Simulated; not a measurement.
# F_O (0) in a 80-atom cell of Al2O3 (R-3c), part 2 of 2

One charge state (0) of a substitutional impurity in Al2O3 (R-3c), run in a cell of 80 host atoms with 1 O taken out and 1 F put in.

Plane-wave PAW DFT, PBEsol; relaxation and single points of a defect supercell.

So far: The structure; Relaxing the atoms, PBEsol.

### 3. Levels and charges at this geometry

Level of this step: plane-wave PAW DFT, PBEsol; single point of a neutral defect supercell on the structure relaxed with PBEsol; PAW set soft_1.

The relaxed structure is kept and the sampling changed to a 2×2×2 shifted mesh. This run also reports how far each state near the gap is spread, and the spin density at the nuclei.

The sampling is now a 2×2×2 shifted mesh.

q0_M1.point/input.yaml reads:

```yaml
crystal:
  checkpoint: "../q0_M1.relax.run"
  host: checkpoint
basis:
  ecutwfc: 420
  xc_grid: 2
hamiltonian:
  xc: pbesol
  pseudopotentials: { kind: paw, paw: { folder: soft_1 }, xc_functional: pbe }
kpoints:
  mp_grid: { grid: [2, 2, 2], shift: [0.5, 0.5, 0.5] }
magnetization:
  spin_polarized: true
  initial_magnetization: 1
  spin_locking: { lock_magnetization: hard }
scf:
  occupations: { method: fermi_dirac, width: 0.01 }
  max_iter: 100
output:
  forces: true
  eigenvalues: true
  charged_corrections:
    epsilon: [3.29, 3.29, 3.26]
    static_epsilon: [9.66, 9.66, 11.75]
    defect_position: [0.625, 0.277916, 0.472084]
  eigenstates: { localisation: true }
  populations: true
  efg: {}
checkpoint:
  read: "../q0_M1.relax.run"
  write: "../q0_M1.point.run"
  compress: false
  write_wavefunctions: false
  write_every: 100000
```

Started as:

```bash
> dft run input.yaml --threads 4 --pin off --max-ram 7536MiB --backend cpu --events-out ev --progress --plain --runs-dir out
```

Numbers of over 12 decimals in the logs are rounded to 6 here.

What it wrote:

```text
[...]
crystal.checkpoint: the structure is that of <dir>, a `relax` run, at its step 5: its result, under pbesol at a charge of 0 e; 80 atoms read, 0 with a starting moment; crystal.structure_sha256 for this input is
[...]
Crystal: 80 atoms, lattice volume = 684.717 Å³
Basis set: ecut = 420 eV, 13355 PW (Γ), exchange–correlation on 144×144×144 points (8 copies of the dense FFT grid, shifted against one another)
Bands: 273, of which v1, the nominal top of the filled ones, is band 193 counted from 1 (192 counted from 0)
Symmetry: 1 space group operations
[...]
k-points: 4 of 8 (time reversal used)
[...]
Starting moments: Σ|m| = 1 μB on 80 of 80 sites; this step starts from the density that it was given
[...]
iter 1 solved again at ethr=4.81e-6 eV; its pass at ethr=3.10e-3 eV (dr2=1.85e-2 eV) is discarded
[...]
SCF iter   8: F=-44066.151016 eV  HF=-44066.151016 eV  |F-HF|=4.80e-10  |Δ(HF+E_count)|=   1.42e-9  Δρ=3.72e-7 (↑3.59e-7 ↓3.72e-7)  dr2=2.23e-9  dr2_m=2.10e-10  M=1.000 μB ∫|m|=1.012 μB  ethr=5.98e-12  ⟨swp⟩=3.0  Hψ=4438  notcnv=0
SCF 1 converged in 8 iterations: F = -44066.151016 eV  dr2 = 2.23e-9
[...]
SCF converged after 8 iterations
Stability checked in part: among states of this total moment the steps that led to this state did not find it unstable. No probe was made; neither looks for a lower state of another moment (fixed_total_moment; see scf.lower_state_search)
Magnetization: 1.0000 μB (193.0000 up, 192.0000 down)
Absolute magnetization: 1.0115 μB (∫|ρ↑−ρ↓|, with the PAW one-centre terms)
[...]
Per-site moments (μB) at R_I (Å): [(0.00366921, 0.761673), (0.00867014, 0.759543), (0.00267357, 0.766002), [... 77 left out ...]
Free energy (F): -44066.151016 eV
[...]
Internal energy: -44066.151016 eV  (E = F + TS)
E sigma→0 (E₀):  -44066.151016 eV
Fermi energy:    14.122544 (↑ 14.784244, ↓ 10.588317) eV
[...]
--- Forces (eV/Å), atoms counted from 1 ---
  atom   1  Al     0.03414059    -0.03277241     0.04914796
  atom   2  Al     0.12462408    -0.03883980     0.04679654
  [... 13 atoms left out ...]
  atom  16  O     -0.01045145    -0.18513306    -0.00558467
  [... 1 atom left out ...]
  atom  18  O     -0.08432336    -0.04754007    -0.12070163
  [... 22 atoms left out ...]
  atom  41  Al    -0.02809458    -0.12560735    -0.04653398
  [... 3 atoms left out ...]
  atom  45  O      0.10097930     0.04476646    -0.09175196
  [... 3 atoms left out ...]
  atom  49  F     -0.04455434     0.07291532    -0.00058462
  [... 3 atoms left out ...]
  atom  53  Al    -0.06245725     0.08010959     0.08067060
  atom  54  Al    -0.03897834     0.09466343    -0.08149772
  [... 3 atoms left out ...]
  atom  58  O      0.08426660     0.04930471     0.12175548
  [... 21 atoms left out ...]
  atom  80  O      0.16554350    -0.08336333     0.00514175
  max |Σ_I F_I| component: 2.03e-6 eV/Å
--- PAW observables at the nuclei: V_zz in 10²¹ V/m², potentials from the cell's mean, atoms counted from 1 ---
  [... 2 lines on atoms farther from the defect left out ...]
  atom   2  Al V_zz =    +1.922481   η = 0.3166   by run symmetry: allowed
            electrostatic potential = -1231.369837 V   contact ρ = 10082.531474 e/Å³   contact ρ_s (e/Å³): all electrons +0.947102, valence +0.971251
  [... 26 lines on atoms farther from the defect left out ...]
  atom  16  O  V_zz =    -3.795577   η = 0.4491   by run symmetry: allowed
[...]
atom  18  O  V_zz =    -4.202241   η = 0.4035   by run symmetry: allowed
[...]
atom  41  Al V_zz =    +1.920660   η = 0.3168   by run symmetry: allowed
[...]
atom  45  O  V_zz =    -3.462501   η = 0.6222   by run symmetry: allowed
[...]
atom  49  F  V_zz =    -6.135387   η = 0.9347   by run symmetry: allowed
[...]
atom  53  Al V_zz =    +1.745696   η = 0.2322   by run symmetry: allowed
[...]
atom  54  Al V_zz =    +1.745844   η = 0.2313   by run symmetry: allowed
[...]
atom  58  O  V_zz =    -4.201763   η = 0.4030   by run symmetry: allowed
[...]
atom  80  O  V_zz =    -3.796422   η = 0.4495   by run symmetry: allowed
[...]
--- Band table (eV; the first three rows and the last of 8) ---
[...]
[... further k-points left out ...]
--- Löwdin populations: 80 sites ---
  site symbol       q [e]    m [muB]
     0     Al      1.7532     0.0164
     1     Al      1.7482     0.0398
  [... 13 atoms left out ...]
    15      O      6.7729     0.0161
  [... 1 atom left out ...]
    17      O      6.7727     0.0151
  [... 22 atoms left out ...]
    40     Al      1.7482     0.0397
  [... 3 atoms left out ...]
    44      O      6.7773     0.0123
  [... 3 atoms left out ...]
    48      F      7.3897     0.0155
  [... 3 atoms left out ...]
    52     Al      1.7454     0.0383
    53     Al      1.7454     0.0383
  [... 3 atoms left out ...]
    57      O      6.7727     0.0151
  [... 21 atoms left out ...]
    79      O      6.7729     0.0161
  spilling = 0.007811 (of n_electrons = 385.000000)
```

Elapsed: 3.1 min, on 4 threads of Intel Xeon Platinum 8175M at 2.50GHz (Skylake/Cascade Lake), shared host; peak memory 4 GiB.

In the SCF lines HF is the Harris–Foulkes energy and dr2 the Hartree energy of the density residual, in eV; the loop may stop once dr2 is under the threshold and the program's other checks hold. Hψ counts applications of the Hamiltonian.

Under PBEsol at a 2×2×2 shifted mesh the largest force component on this structure is 0.19 eV/Å, so it isn't at rest in these settings.

States next to the filling edge at the first k-point, on the run's own zero (eigenstates.tsv). The participation number counts the atoms that a state is spread over, of 80; bands count from 0.

| spin | band | energy (eV) | occupation | participation | largest share on | share |
| --- | --- | --- | --- | --- | --- | --- |
| down | 186 | 7.239 | 1.00 | 33.3 | O48 | 0.06 |
| down | 187 | 7.244 | 1.00 | 34.5 | O6 | 0.06 |
| down | 188 | 7.280 | 1.00 | 45.4 | O29 | 0.04 |
| down | 189 | 7.292 | 1.00 | 35.5 | O67 | 0.05 |
| down | 190 | 7.444 | 1.00 | 47.6 | O66 | 0.04 |
| down | 191 | 7.448 | 1.00 | 48.0 | O67 | 0.03 |
| down | 192 | 13.723 | 0.00 | 75.8 | F49 | 0.03 |
| down | 193 | 15.192 | 0.00 | 70.1 | F49 | 0.04 |
| down | 194 | 15.998 | 0.00 | 32.9 | F49 | 0.12 |
| down | 195 | 16.401 | 0.00 | 68.9 | Al53 | 0.02 |
| down | 196 | 16.487 | 0.00 | 69.9 | O19 | 0.03 |
| up | 187 | 7.231 | 1.00 | 34.5 | O6 | 0.06 |
| up | 188 | 7.266 | 1.00 | 45.2 | O29 | 0.04 |
| up | 189 | 7.279 | 1.00 | 35.3 | O67 | 0.05 |
| up | 190 | 7.431 | 1.00 | 47.4 | O66 | 0.04 |
| up | 191 | 7.435 | 1.00 | 47.8 | O67 | 0.03 |
| up | 192 | 13.665 | 1.00 | 74.4 | F49 | 0.03 |
| up | 193 | 15.129 | 0.00 | 66.9 | F49 | 0.05 |
| up | 194 | 15.905 | 0.00 | 33.8 | F49 | 0.11 |
| up | 195 | 16.354 | 0.00 | 67.5 | Al53 | 0.03 |
| up | 196 | 16.443 | 0.00 | 71.9 | Al53 | 0.02 |
| up | 197 | 16.502 | 0.00 | 65.4 | Al53 | 0.04 |

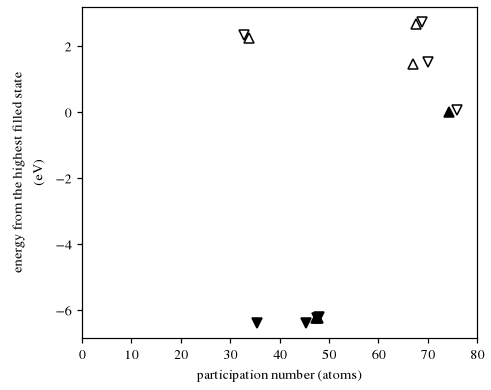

States next to the filling edge at the first k-point: energy against spread. Filled marks are occupied, open marks empty; triangles up and down are the spins.

Löwdin populations of the atoms near the centre, and their excess over far atoms of the same element, which can also hold differences between inequivalent host sites (the log counts sites from 0):

| atom | distance from the centre (Å) | electrons | excess |
| --- | --- | --- | --- |
| F49 | 0.13 | 7.390 | - |
| Al2 | 2.00 | 1.748 | -0.007 |
| Al41 | 2.00 | 1.748 | -0.007 |
| Al53 | 2.08 | 1.745 | -0.010 |
| Al54 | 2.10 | 1.745 | -0.010 |
| O80 | 2.48 | 6.773 | -0.002 |
| O16 | 2.48 | 6.773 | -0.002 |
| O18 | 2.60 | 6.773 | -0.002 |

The atoms' spheres hold 0.45 of the 1 μB, none over 0.02 μB.

Isotropic hyperfine couplings from the contact spin densities (Fermi contact term with core polarisation, no dipolar part), the largest:

| atom | isotope | distance from the centre (Å) | contact spin density (e/Å³) | A (MHz) |
| --- | --- | --- | --- | --- |
| F49 | 19F | 0.13 | 2.54 | 1582.3 |
| Al54 | 27Al | 2.10 | 1.06 | 182.5 |
| Al53 | 27Al | 2.08 | 1.06 | 182.5 |
| Al2 | 27Al | 2.00 | 0.947 | 163.6 |
| Al41 | 27Al | 2.00 | 0.945 | 163.2 |
| O16 | 17O | 2.48 | 1.08 | -97.0 |
| O80 | 17O | 2.48 | 1.08 | -96.9 |
| O18 | 17O | 2.60 | 1.04 | -93.2 |
| O58 | 17O | 2.61 | 1.04 | -93.2 |
| Al32 | 27Al | 4.19 | 0.497 | 85.9 |

From the caveats of place-levels on the PBEsol run of this state at a 2×2×2 shifted mesh, each cut to its opening words:

- charge 0 (1 μB): a band-filling correction moves a carrier to the host's band edge, which changes its energy by -0.542 eV
- charge 0 (1 μB): its moments are held at its close (magnetization.spin_locking), by a field of 0.400 eV a Bohr magneton, and its energy and levels are of the state that this [...]

### 4. What came out

```json
{
  "charge": "0",
  "total moment": "1.00 μB, locked in the input",
  "energy gained in the first finished relaxation of this state as set up": "2.51 eV, from the randomly displaced start",
  "largest displacement from the ideal sites": "0.14 Å",
  "neighbours of F49": "Al 1.94, Al 1.94, Al 2.19, Al 2.19, O 2.59, O 2.59, O 2.63, O 2.63 Å",
  "move of F49 off its site": "0.13 Å",
  "states at the filling edge": "highest filled above lowest empty"
}
```

In words: At charge 0 the cell relaxes by 2.51 eV from its start (a figure that depends in part on that start) in its first finished relaxation; after the last one (PBEsol) atoms stand up to 0.14 Å from the ideal sites. place-levels (PBEsol) holds charge 0 at 1 μB, and puts (+1/0) at 6.05 eV (with band filling) (no change of the lowest state) and (0/−1) at 6.04 eV (with band filling) (no change of the lowest state) above the valence top, with a gap of 6.04 eV. The energy fell by 2.514 eV from the randomly displaced start; against the sites as typed, Al2 ends farthest off, by 0.14 Å, once the mean shift is taken out. Under PBEsol at a 2×2×2 shifted mesh, the highest filled level lies above the lowest empty one, over k-points or spin channels, under a smearing of 0.01 eV. Under PBEsol at a 2×2×2 shifted mesh, the place-levels run that reads this state adds a band-filling term of -0.54 eV, which it does where it finds carriers beyond a band edge of the host. Under PBEsol the spin or a carrier reads as spread out; as far as it is, those hyperfine couplings shrink as the cell grows and aren't those of a centre alone. What this leaves open: PBEsol makes the gap too small and tends to spread out bound carriers; force components of up to 0.19 eV/Å remain in a run at the final settings.

[Logs are printed without paths, hosts, clocks, repeated set-up lines and the standing remarks that a program may print on its own settings, such as how far it seeks lower states.]

[Hosts, paths, dates, database ids (printed as entryN), source tags and the programs' standing remarks are cut or masked in the printed files.]

[A defect's name tells the site on which it was built; relaxed atoms can leave that site.]

[For some hosts the program warned that the k-mesh of the response run may be too coarse for force constants and the static dielectric constant; such warnings are not shown here.]
